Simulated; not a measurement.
# AgBr: vibrational heat capacity

AgBr in the cubic space group Fm3̄m; a = 5.584 Å. The phonons behind the curve were computed with LDA by linear response on a 4 × 4 × 4 mesh of wavevectors, at the computed lattice constants.

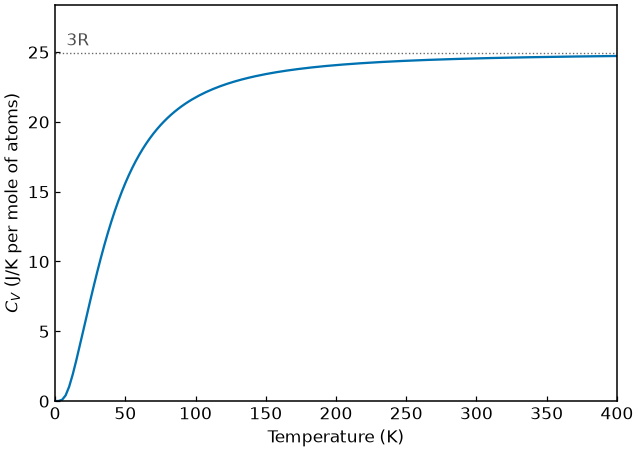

At 300 K the heat capacity is 24.5 J/K per mole of atoms, 98 % of the classical 3R = 24.9. It passes half of the classical value at 39 K. The highest phonon frequency is 147 cm⁻¹, which corresponds to 211 K: far below that temperature the stiffest modes are hardly excited. All of this is harmonic, at constant volume.

Cost of the run (DFPT phonons, LDA, AgBr, 2 atoms, k-mesh 12×12×12, cutoff 420 eV, q-mesh 4×4×4): 4.7 min of wall time on 4 threads of Arm Neoverse V1, shared host.
